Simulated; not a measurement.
## Na3BrO (Pm-3m): V_O, q = 0

Aim: the structure, spin and electronic states of V_O in Na3BrO (Pm-3m) with charge 0. The model is a cell of 60 host atoms with 1 O taken out.

Program: an electronic-structure code. Level of theory: plane-wave PAW DFT, PBEsol; relaxation and single points of a defect supercell. Results are calculated unless marked as measured.

### Step 1. The structure

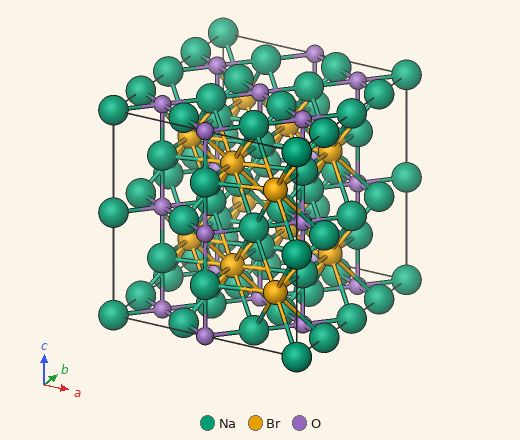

Start, viewed from a free direction; sodium teal, bromine orange, oxygen purple. Some periodic images of atoms are drawn too.

The cell holds 59 atoms: 36 Na, 12 Br and 11 O. Its edges and angles: a = 10.156 Å, b = 12.847 Å, c = 9.084 Å, α = 90.0°, β = 90.0°, γ = 108.4°. It derives from Na3BrO (space group Pm-3m). Nearest the centre at fractional (0.667, 0.417, 0.750): Na18 at 2.27 Å, Na9 at 2.27 Å, Na50 at 2.27 Å, Na24 at 2.27 Å, Na20 at 2.27 Å, Na46 at 2.27 Å, Br39 at 3.93 Å, Br54 at 3.93 Å.

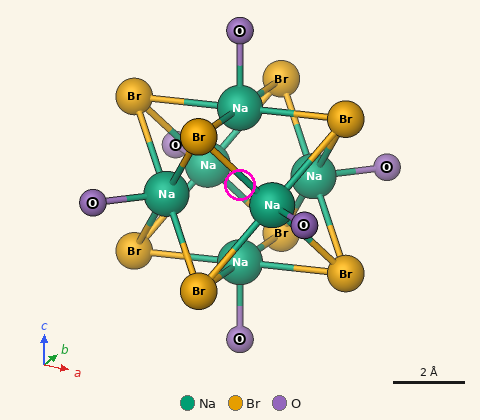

The atoms within 5 Å of the centre. A ring marks the centre wherever it is empty.

The host's dielectric constants go in as inputs: 3.26 for the electrons alone, 9.40 with the ions, from a response run on this crystal (DFPT, PBEsol) at that run's own cell.

The cell's shortest repeat is 9.1 Å.

### Step 2. Relaxation, PBEsol

Each atom starts 0.05 Å or so off its site in a random direction: a symmetric start keeps its symmetry, and would miss off-centre moves and Jahn–Teller distortions. Forces are taken at one point at (¼, ¼, ¼).

Input file q0.relax/input.yaml:

```yaml
crystal:
  lattice:
    - [9.08406599, 4.54203299, 0.0]
    - [-9.08406599, 9.08406599, 0.0]
    - [0.0, 0.0, 9.08406599]
  atoms:
    - { symbol: Na, position: [0.16666667, 0.16666667, 0.25] }
    - { symbol: Na, position: [0.5, 0.0, 0.25] }
    - { symbol: Na, position: [0.83333333, 0.33333333, 0.25] }
    - { symbol: Na, position: [0.16666667, 0.41666667, 0.25] }
    - { symbol: Na, position: [0.5, 0.25, 0.25] }
    - { symbol: Na, position: [0.83333333, 0.08333333, 0.25] }
    - { symbol: Na, position: [0.0, 0.25, 0.0] }
    - { symbol: Na, position: [0.33333333, 0.08333333, 0.0] }
    - { symbol: Na, position: [0.66666667, 0.41666667, 0.0] }
    - { symbol: Br, position: [0.0, 0.0, 0.0] }
    - { symbol: Br, position: [0.33333333, 0.33333333, 0.0] }
    - { symbol: Br, position: [0.66666667, 0.16666667, 0.0] }
    - { symbol: O, position: [0.0, 0.25, 0.25] }
    - { symbol: O, position: [0.33333333, 0.08333333, 0.25] }
    - { symbol: O, position: [0.66666667, 0.41666667, 0.25] }
    - { symbol: Na, position: [0.16666667, 0.16666667, 0.75] }
    - { symbol: Na, position: [0.5, 0.0, 0.75] }
    - { symbol: Na, position: [0.83333333, 0.33333333, 0.75] }
    - { symbol: Na, position: [0.16666667, 0.41666667, 0.75] }
    - { symbol: Na, position: [0.5, 0.25, 0.75] }
    - { symbol: Na, position: [0.83333333, 0.08333333, 0.75] }
    - { symbol: Na, position: [0.0, 0.25, 0.5] }
    - { symbol: Na, position: [0.33333333, 0.08333333, 0.5] }
    - { symbol: Na, position: [0.66666667, 0.41666667, 0.5] }
    - { symbol: Br, position: [0.0, 0.0, 0.5] }
    - { symbol: Br, position: [0.33333333, 0.33333333, 0.5] }
    - { symbol: Br, position: [0.66666667, 0.16666667, 0.5] }
    - { symbol: O, position: [0.0, 0.25, 0.75] }
    - { symbol: O, position: [0.33333333, 0.08333333, 0.75] }
    - { symbol: Na, position: [0.16666667, 0.66666667, 0.25] }
    - { symbol: Na, position: [0.5, 0.5, 0.25] }
    - { symbol: Na, position: [0.83333333, 0.83333333, 0.25] }
    - { symbol: Na, position: [0.16666667, 0.91666667, 0.25] }
    - { symbol: Na, position: [0.5, 0.75, 0.25] }
    - { symbol: Na, position: [0.83333333, 0.58333333, 0.25] }
    - { symbol: Na, position: [0.0, 0.75, 0.0] }
    - { symbol: Na, position: [0.33333333, 0.58333333, 0.0] }
    - { symbol: Na, position: [0.66666667, 0.91666667, 0.0] }
    - { symbol: Br, position: [0.0, 0.5, 0.0] }
    - { symbol: Br, position: [0.33333333, 0.83333333, 0.0] }
    - { symbol: Br, position: [0.66666667, 0.66666667, 0.0] }
    - { symbol: O, position: [0.0, 0.75, 0.25] }
    - { symbol: O, position: [0.33333333, 0.58333333, 0.25] }
    - { symbol: O, position: [0.66666667, 0.91666667, 0.25] }
    - { symbol: Na, position: [0.16666667, 0.66666667, 0.75] }
    - { symbol: Na, position: [0.5, 0.5, 0.75] }
    - { symbol: Na, position: [0.83333333, 0.83333333, 0.75] }
    - { symbol: Na, position: [0.16666667, 0.91666667, 0.75] }
    - { symbol: Na, position: [0.5, 0.75, 0.75] }
    - { symbol: Na, position: [0.83333333, 0.58333333, 0.75] }
    - { symbol: Na, position: [0.0, 0.75, 0.5] }
    - { symbol: Na, position: [0.33333333, 0.58333333, 0.5] }
    - { symbol: Na, position: [0.66666667, 0.91666667, 0.5] }
    - { symbol: Br, position: [0.0, 0.5, 0.5] }
    - { symbol: Br, position: [0.33333333, 0.83333333, 0.5] }
    - { symbol: Br, position: [0.66666667, 0.66666667, 0.5] }
    - { symbol: O, position: [0.0, 0.75, 0.75] }
    - { symbol: O, position: [0.33333333, 0.58333333, 0.75] }
    - { symbol: O, position: [0.66666667, 0.91666667, 0.75] }
  host:
    repeats: [1, 2, 2]
    atoms:
      - { symbol: Na, position: [0.16666667, 0.33333333, 0.5] }
      - { symbol: Na, position: [0.5, 0.0, 0.5] }
      # ... 13 more atoms of the perfect host
basis:
  ecutwfc: 420
  xc_grid: 2
hamiltonian:
  xc: pbesol
kpoints:
  mp_grid: { grid: [1, 1, 1], shift: [0.25, 0.25, 0.25] }
scf:
  occupations: { method: fixed }
  max_iter: 60
output:
  forces: true
  charged_corrections:
    epsilon: 3.26
    static_epsilon: 9.4
    defect_position: [0.666667, 0.416667, 0.75]
relax:
  f_tol: 0.02
  max_steps: 80
  random_displacement: { amplitude: 0.05, seed: 5753 }
checkpoint:
  write: "../q0.relax.run"
  compress: false
  write_wavefunctions: true
  write_every: 100000
```

On the command line:

```
$ dft run input.yaml --threads 4 --pin off --max-ram 14131MiB --backend cpu --events-out ev --progress --plain --runs-dir out
```

Numbers of over 12 decimals in the logs are rounded to 6 here.

Output:

```text
[... repeated set-up lines and file paths are left out, and long positions are rounded to six places ...]
Engine: dft, aarch64-unknown-linux-gnu
Pseudopotentials: kind: paw
Pseudopotential: Na, paw, valence charge 9, recommended cutoff 420 eV (normal), Na.paw
Pseudopotential: Br, paw, valence charge 7, recommended cutoff 420 eV (normal), Br.paw
Pseudopotential: O, paw, valence charge 6, recommended cutoff 420 eV (normal), O.paw
Functional definition: PBEsol
  exchange = pbesol_x
  correlation = pbesol_c
Crystal: 59 atoms, lattice volume = 1124.429 Å³
Basis set: ecut = 420 eV, 22007 PW (Γ), exchange–correlation on 144×180×128 points (8 copies of the dense FFT grid, shifted against one another)
Bands: 296, of which v1, the nominal top of the filled ones, is band 237 counted from 1 (236 counted from 0)
Symmetry: 1 space group operations
k-points: 1
Non-local potential: Na, projectors of the file, l = 0: 3, l = 1: 2, l = 2: 1
Non-local potential: Br, projectors of the file, l = 0: 2, l = 1: 2, l = 2: 2
Non-local potential: O, projectors of the file, l = 0: 2, l = 1: 2, l = 2: 1
PAW form: soft (Blöchl's): semilocal exchange-correlation on the pseudo side does not see the compensation charge
PAW frozen core: Na, regenerated for the run's functional, and the local potential with it (the file was generated under x = pbe(κ = 0.804, μ = 0.219515), c = pbe(β = 0.066725))
PAW frozen core: Br, regenerated for the run's functional, and the local potential with it (the file was generated under x = pbe(κ = 0.804, μ = 0.219515), c = pbe(β = 0.066725))
PAW frozen core: O, regenerated for the run's functional, and the local potential with it (the file was generated under x = pbe(κ = 0.804, μ = 0.219515), c = pbe(β = 0.066725))
PAW one-centre angular grid: Na, 110 points (default); XC on 64 Gauss nodes
PAW one-centre angular grid: Br, 110 points (default); XC on 64 Gauss nodes
PAW one-centre angular grid: O, 110 points (default); XC on 64 Gauss nodes
Initial density: superposition of atomic densities (neutral atoms: chi_scale 0, normalization atom), corrected by the library's trained network
Initial wavefunctions: pseudopotential atomic-orbital guess
Functional: x = pbesol(κ = 0.804, μ = 0.123457), c = pbesol(β = 0.046)
SCF iter   1: F=—  HF=-92188.373776 eV  |F-HF|=—  |Δ(HF+E_count)|=         —  Δρ=5.97e-3  dr2=3.57e-1  ethr=1.77e-3  ⟨swp⟩=5.0  Hψ=850  notcnv=0  defer=57
preconditioner: auto → Resta (q_TF=auto, 2.362 Å⁻¹)  ε∞=3.9  [insulator: Δε(μ)=1.367 eV  Ē_g=7.737 eV  n_scr=252 (ndim 8)  ℏωp=13.1 eV  f_vac=0.007  ε∞_Penn≈3.9]
SCF iter   2: F=—  HF=-92188.257163 eV  |F-HF|=—  |Δ(HF+E_count)|=   1.17e-1  Δρ=2.40e-3  dr2=7.10e-2  ethr=7.53e-5  ⟨swp⟩=2.0  Hψ=399  notcnv=0  defer=57
SCF iter   3: F=—  HF=-92188.243524 eV  |F-HF|=—  |Δ(HF+E_count)|=   1.36e-2  Δρ=9.83e-4  dr2=1.84e-2  ethr=1.50e-5  ⟨swp⟩=2.0  Hψ=324  notcnv=0  defer=57
SCF iter   4: F=—  HF=-92188.239794 eV  |F-HF|=—  |Δ(HF+E_count)|=   3.73e-3  Δρ=4.75e-4  dr2=4.32e-3  ethr=3.89e-6  ⟨swp⟩=2.0  Hψ=310  notcnv=0  defer=57
SCF iter   5: F=—  HF=-92188.238129 eV  |F-HF|=—  |Δ(HF+E_count)|=   1.66e-3  Δρ=2.27e-4  dr2=8.28e-4  ethr=9.11e-7  ⟨swp⟩=2.0  Hψ=377  notcnv=0  defer=57
SCF iter   6: F=—  HF=-92188.237968 eV  |F-HF|=—  |Δ(HF+E_count)|=   1.61e-4  Δρ=7.08e-5  dr2=7.22e-5  ethr=1.75e-7  ⟨swp⟩=2.0  Hψ=325  notcnv=0  defer=57
SCF iter   7: F=-92188.237975 eV  HF=-92188.237973 eV  |F-HF|=1.08e-6  |Δ(HF+E_count)|=   5.62e-6  Δρ=1.83e-5  dr2=5.00e-6  ethr=2.11e-9  ⟨swp⟩=3.0  Hψ=954  notcnv=0
SCF 1 converged in 7 iterations: F = -92188.237975 eV  dr2 = 5.00e-6
  greatest PAW one-centre occupation: 0.999 electrons in one spin orbital (limit 2), on the Na atom at site 21 (counted from 0), in its partial waves of l = 0
relax step   1: F+E_penalty+E_count = -92188.23797458 eV  Δ(F+E_penalty+E_count) = +0.000e0 eV  max|allowed force component| = 6.437e-1 eV/Å  Δτ_max = 0.0000 Å  (7 SCF iters, dr2 threshold 1.00e-5 eV, accepted)
[... the SCF cycles and remarks between the steps are left out from here to the last step ...]
relax step   2: F+E_penalty+E_count = -92188.51715379 eV  Δ(F+E_penalty+E_count) = -2.792e-1 eV  max|allowed force component| = 2.766e-1 eV/Å  Δτ_max = 0.1218 Å  (7 SCF iters, dr2 threshold 2.59e-5 eV, accepted)
relax step   3: F+E_penalty+E_count = -92188.58507994 eV  Δ(F+E_penalty+E_count) = -6.793e-2 eV  max|allowed force component| = 1.194e-2 eV/Å  Δτ_max = 0.0576 Å  (7 SCF iters, dr2 threshold 4.78e-6 eV, accepted)
iter 1 solved again at ethr=3.89e-10 eV; its pass at ethr=3.10e-3 eV (dr2=1.85e-6 eV) is discarded
SCF iter   1: F=—  HF=-92188.587521 eV  |F-HF|=—  |Δ(HF+E_count)|=         —  Δρ=1.43e-5  dr2=1.87e-6  ethr=3.89e-10  ⟨swp⟩=1.0  Hψ=718  notcnv=0  defer=52
SCF iter   2: F=—  HF=-92188.585080 eV  |F-HF|=—  |Δ(HF+E_count)|=   2.44e-3  Δρ=1.08e-5  dr2=1.17e-6  ethr=3.89e-10  ⟨swp⟩=3.0  Hψ=690  notcnv=0  defer=52
SCF iter   3: F=—  HF=-92188.585080 eV  |F-HF|=—  |Δ(HF+E_count)|=   1.33e-7  Δρ=3.86e-6  dr2=1.71e-7  ethr=2.48e-10  ⟨swp⟩=2.0  Hψ=323  notcnv=0  defer=52
SCF iter   4: F=-92188.585080 eV  HF=-92188.585080 eV  |F-HF|=1.56e-8  |Δ(HF+E_count)|=   1.30e-7  Δρ=2.36e-6  dr2=4.44e-8  ethr=2.11e-11  ⟨swp⟩=4.0  Hψ=805  notcnv=0
SCF 4 converged in 4 iterations: F = -92188.585080 eV  dr2 = 4.44e-8
relax step   4: F+E_penalty+E_count = -92188.58508048 eV  Δ(F+E_penalty+E_count) = -5.375e-7 eV  max|allowed force component| = 1.193e-2 eV/Å  Δτ_max = 0.0000 Å  (4 SCF iters, accepted)
NSCF: frozen V_eff on 1 k-points
the band table was solved once a step of the walk had ended and its energy, with any forces and stress, was formed, with the checks that follow a solve (1248 applications of the Hamiltonian). They found nothing against the state; [...]
SCF converged after 4 iterations
Free energy (F): -92188.585080 eV
Harris-Foulkes:  -92188.585080 eV  (|F-HF|=1.56e-8)
Internal energy: -92188.585080 eV  (E = F + TS)
E sigma→0 (E₀):  -92188.585080 eV
Fermi energy:    5.097892 eV
--- Per-component energies (eV) ---
  E_band       = -7605.652509
  E_kinetic    = 7891.586370
  E_local      = -53858.957210  (includes V_loc(G=0)·N_el)
  E_nonlocal   = 5558.353275
  E_hartree    = 19410.594814
  E_xc         = -5347.289377
  E_vxc        = -4095.539472  (∫ρ·V_xc dr)
  E_paw        = -37225.915633  (= ΣΔE_a)
  E_vpaw       = -1922.306675  (= ΣTr[D̂ρ^β])
  E_aug_tail   = 0.025788  (compensation charges beyond the density's cutoff)
  E_ewald      = -28620.447494
  E_core_change = 3.464387  (= ΣΔE_core)
  E_smearing   = -0.000000  (= −TS)
  E_closure    = -0.000000  (closes the sum)
  Σ components = -92188.585080   (vs F -92188.585080, Δ=0.00e0)
--- Forces (eV/Å), atoms counted from 1 ---
  atom   1  Na    -0.00332949    -0.00072658     0.00338522
  atom   2  Na    -0.00112228     0.00602306     0.00014126
  [... 6 atoms left out ...]
  atom   9  Na    -0.00875579     0.00348883     0.01077157
  [... 2 atoms left out ...]
  atom  12  Br     0.00138045    -0.00501502    -0.00579489
  [... 5 atoms left out ...]
  atom  18  Na     0.00502441     0.00220695    -0.00064594
  [... 1 atom left out ...]
  atom  20  Na     0.00326122    -0.00385462    -0.00348269
  [... 3 atoms left out ...]
  atom  24  Na     0.00122250    -0.00564478    -0.00968230
  [... 2 atoms left out ...]
  atom  27  Br     0.00239094    -0.00747311     0.00151169
  [... 11 atoms left out ...]
  atom  39  Br     0.00019915     0.00379786     0.00144196
  [... 6 atoms left out ...]
  atom  46  Na     0.00020683    -0.00801952     0.00299075
  [... 3 atoms left out ...]
  atom  50  Na     0.00579213    -0.00162085     0.00582345
  [... 3 atoms left out ...]
  atom  54  Br    -0.00559782     0.00317862     0.00432187
  [... 5 atoms left out ...]
  max |Σ_I F_I| component: 6.62e-5 eV/Å
--- Band table (eV) ---
  k-point 0: bands = ["-46.8319", "-46.8300", "-46.8249", "-46.8245", [... 288 left out ...] "11.0985", "11.1387", "11.1522", "11.1894"]
--- Relaxed structure (4 steps of the walk, 4 accepted, 0 SCFs on fresh bases) ---
  F+E_penalty+E_count = -92188.58508048 eV   max|allowed force component| = 1.193e-2 eV/Å
  atoms:
    - { symbol: Na, position: [0.166556, 0.166087, 0.249176] }
    - { symbol: Na, position: [0.499797, -0.000830, 0.250830] }
    [... 6 atoms left out ...]
    - { symbol: Na, position: [0.667035, 0.415727, 0.007556] }
    [... 2 atoms left out ...]
    - { symbol: Br, position: [0.666199, 0.163792, 0.002092] }
    [... 5 atoms left out ...]
    - { symbol: Na, position: [0.839894, 0.328678, 0.748839] }
    [... 1 atom left out ...]
    - { symbol: Na, position: [0.491972, 0.242904, 0.750571] }
    [... 3 atoms left out ...]
    - { symbol: Na, position: [0.665963, 0.416521, 0.492427] }
    [... 2 atoms left out ...]
    - { symbol: Br, position: [0.666975, 0.164557, 0.498628] }
    [... 11 atoms left out ...]
    - { symbol: Br, position: [0.002543, 0.500702, 0.001774] }
    [... 6 atoms left out ...]
    - { symbol: Na, position: [0.493414, 0.504902, 0.750705] }
    [... 3 atoms left out ...]
    - { symbol: Na, position: [0.839379, 0.590434, 0.749453] }
    [... 3 atoms left out ...]
    - { symbol: Br, position: [0.001672, 0.499765, 0.498033] }
    [... 5 atoms left out ...]
```

Run time: 65 s. Hardware: 4 threads of Arm Neoverse V1, shared host; peak memory 2 GiB; 4 min of CPU time.

Step by step:

```tsv
step	energy less that of the first step (eV)	largest force component (eV/Å)
1	0.0000	0.6437
2	-0.2792	0.2766
3	-0.3471	0.0119
4	-0.3471	0.0119
```

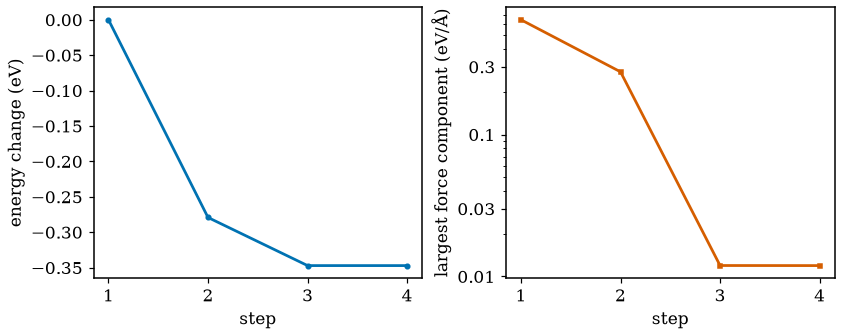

Energy and largest force along the relaxation.

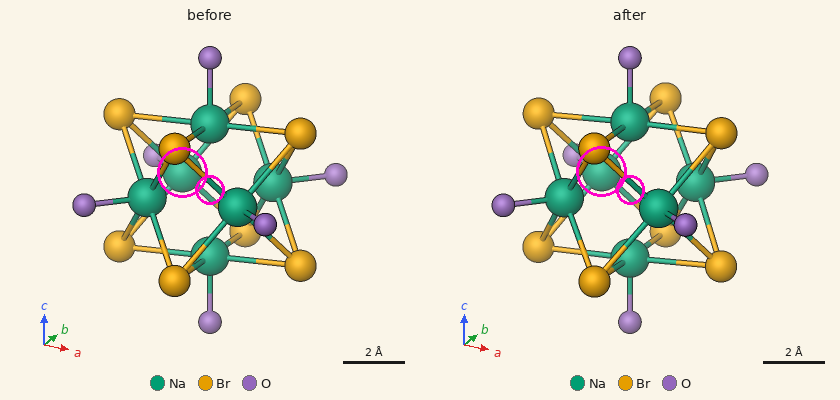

Before and after: the atoms that start within 5 Å of the centre. Na46, which moves most, is ringed if it is among them. A ring with no atom in it marks the empty centre.

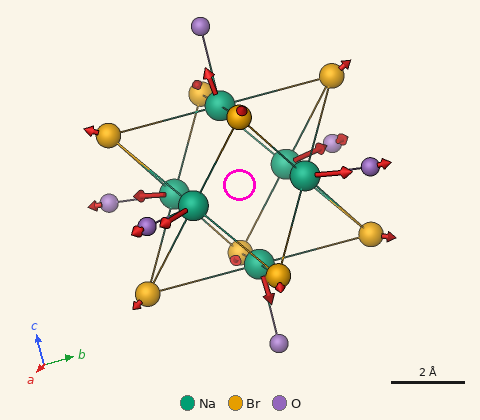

Displacements in the relaxation from the typed sites near the centre, exaggerated, the mean shift taken out; the longest in the cell stands for 0.11 Å. A ring marks the centre wherever it is empty.

The atoms that moved most (Å, from the sites as typed, ahead of the random displacement, the mean shift of all atoms taken out):

```tsv
atom	dx	dy	dz	length
Na46	-0.104	0.020	0.005	0.106
Na18	0.102	-0.007	-0.011	0.103
Na50	-0.009	0.098	-0.006	0.098
Na20	-0.008	-0.095	0.004	0.096
Na24	-0.005	0.001	-0.070	0.070
Na9	0.012	-0.001	0.068	0.069
Na37	-0.040	0.010	0.008	0.042
O28	0.041	-0.004	-0.003	0.041
```

The largest force component ends at 0.0119 eV/Å, within the tolerance of 0.02 eV/Å. The energy fell by 0.35 eV, counted from the randomly displaced start.

Neighbours of the ideal centre at the end:

```tsv
atom	distance (Å)
Na9	2.340
Na24	2.340
Na50	2.363
Na20	2.372
Na18	2.373
Na46	2.375
Br54	3.957
Br39	3.963
Br27	3.964
Br41	3.964
Br56	3.964
Br11	3.967
Br26	3.973
Br12	3.973
```

(Part 1 of 2 ends here.)

[Logs are printed without paths, hosts, clocks, repeated set-up lines and the standing remarks that a program may print on its own settings, such as how far it seeks lower states.]

[Hosts, paths, dates, database ids (printed as entryN), source tags and the programs' standing remarks are cut or masked in the printed files.]

[A defect's name tells the site on which it was built; relaxed atoms can leave that site.]

[For some hosts the program warned that the k-mesh of the response run may be too coarse for force constants and the static dielectric constant; such warnings are not shown here.]
